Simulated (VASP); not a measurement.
Density-of-states run of ZrCuS3

System: ZrCuS3 (5 atoms in the cell).
Method: Kohn-Sham DFT of a periodic cell, PBE, DFT+U, spin-orbit coupling, VASP PAW PBE potentials, recommended (VASP 6.6.1).

The structure was made by swapping elements on the sites of another compound; it need not be a known phase. It belongs to a series of runs on one base structure; here: volume scaled by 0.8.

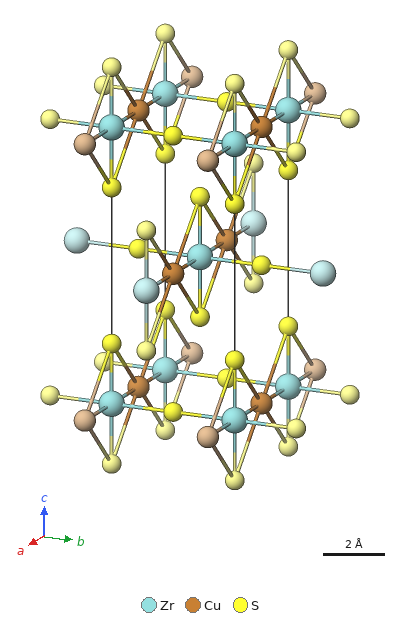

The structure (ball-and-stick view of the cell 2 times as large as that of the calculation, set on its symmetry axes, seen slightly off an axis; neighbours outside the cell are drawn fainter).

## Results in brief

```tsv
quantity	value
outcome	converged
space group (tolerance 0.01 Å)	Immm (71)
electrons treated	41
free energy	−15.6540 eV
Fermi energy of the self-consistent step	5.578 eV
gap on the k-point mesh	none (metallic)
pressure	43.68 GPa
largest force (length of the vector)	6.659 eV/Å
hardware	1 thread of AMD EPYC (Zen 5), 176 GiB of memory available, shared host
wall time	22 min
peak memory	1 GiB
```

## Remarks

The cell is under a pressure of 44 GPa at this level, so it is not at its equilibrium volume.

## INCAR
```
ENCUT = 520.000000
SIGMA = 0.010000
EDIFF = 1.00e-07
ALGO = Normal
GGA = PE
PREC = Accurate
ISIF = 2
ISMEAR = 0
LDAUPRINT = 1
LDAUTYPE = 2
LMAXMIX = 4
LORBIT = 11
NBANDS = 56
NELM = 100
LASPH = .TRUE.
LCHARG = .FALSE.
LWAVE = .FALSE.
LSORBIT = .TRUE.
GGA_COMPAT = .FALSE.
LORBMOM = .TRUE.
LREAL = .FALSE.
LDAU = .TRUE.
LDAUL = 2 2 -1
LDAUU = 2.000 2.000 0.000
LDAUJ = 0.000 0.000 0.000
ISPIN = 2
MAGMOM = 3*0.0000 1*0.6000 11*0.0000
```

## KPOINTS
```
KPOINTS created by Atomic Simulation Environment
0
Gamma
6 6 6
0 0 0
```

## POSCAR
```
ZrCuS3
1.0
   -2.1284065009      2.2558093418      4.8063397456
    2.1284065009     -2.2558093418      4.8063397456
    2.1284065009      2.2558093418     -4.8063397456
Zr Cu S
1 1 3
Direct
    0.0000000000      0.0000000000      0.0000000000
    0.0000000000      0.5000000000      0.5000000000
    0.7823380200      0.7823380200      0.0000000000
    0.5000000000      0.0000000000      0.5000000000
    0.2176619800      0.2176619800      0.0000000000
```

Launched with:
```bash
python run.py
```

## OSZICAR
```
N       E                     dE             d eps       ncg     rms          rms(c)
DAV:   1     0.489866420702E+03    0.48987E+03   -0.17941E+04  7616   0.161E+03
DAV:   2     0.557671736985E+02   -0.43410E+03   -0.40812E+03  8144   0.440E+02
DAV:   3    -0.991031289934E+01   -0.65677E+02   -0.60517E+02 10064   0.171E+02
DAV:   4    -0.168195384126E+02   -0.69092E+01   -0.67920E+01 13624   0.492E+01
DAV:   5    -0.171393953553E+02   -0.31986E+00   -0.31898E+00 11624   0.883E+00    0.388E+01
DAV:   6    -0.172222429100E+02   -0.82848E-01   -0.21298E+01 11576   0.128E+02    0.226E+01
DAV:   7    -0.157891507876E+02    0.14331E+01   -0.12290E+01 10960   0.673E+01    0.145E+01
DAV:   8    -0.156619544948E+02    0.12720E+00   -0.14542E+00 11864   0.225E+01    0.156E+00
DAV:   9    -0.156539206651E+02    0.80338E-02   -0.25762E-01 12440   0.101E+01    0.130E+00
DAV:  10    -0.156538080389E+02    0.11263E-03   -0.40499E-02 12424   0.281E+00    0.739E-01
DAV:  11    -0.156540267338E+02   -0.21869E-03   -0.52685E-03 11744   0.723E-01    0.238E-01
DAV:  12    -0.156540155107E+02    0.11223E-04   -0.59860E-04 11168   0.208E-01    0.123E-01
DAV:  13    -0.156540270821E+02   -0.11571E-04   -0.90504E-05 11184   0.173E-01    0.429E-02
DAV:  14    -0.156540307391E+02   -0.36569E-05   -0.26311E-05 12376   0.939E-02    0.232E-02
DAV:  15    -0.156540308981E+02   -0.15900E-06   -0.58312E-06 10288   0.199E-02    0.138E-02
DAV:  16    -0.156540306717E+02    0.22636E-06   -0.26550E-06 10896   0.165E-02    0.729E-03
DAV:  17    -0.156540304166E+02    0.25510E-06   -0.84817E-07  8616   0.726E-03    0.204E-03
DAV:  18    -0.156540303802E+02    0.36419E-07   -0.27550E-07  7136   0.754E-03
   1 F= -.15654030E+02 E0= -.15653939E+02  d E =-.181923E-03  mag=     0.0242    -0.0000     0.0000
```

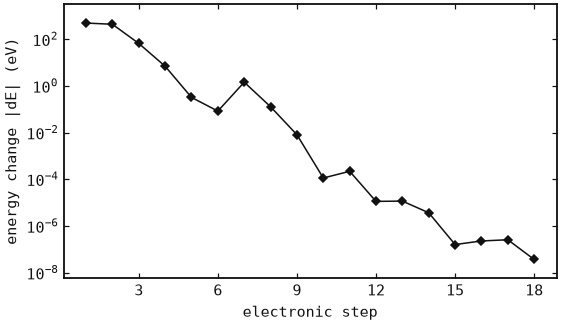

Convergence of the self-consistent field: energy change |dE| against the electronic step. It takes 18 electronic steps. The density is held fixed in the first few steps, and dE rises again when its update begins.

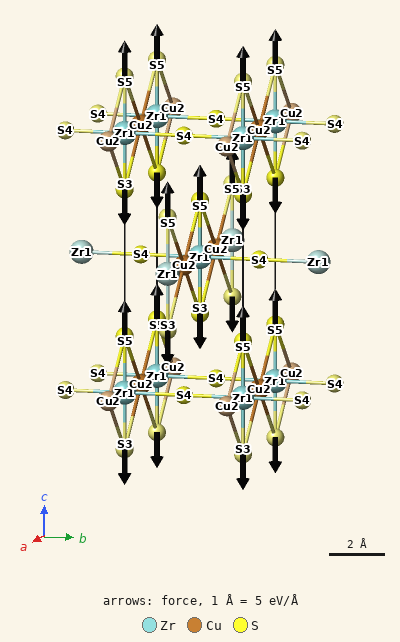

Forces on the atoms as black arrows (ball-and-stick view of the cell 2 times as large as that of the calculation, set on its symmetry axes, seen slightly off an axis; neighbours outside the cell are drawn fainter; atoms are numbered from 1 in the order of the input). The largest act on S3, S5 (6.66 eV/Å). The geometry is not a stationary point of this energy.
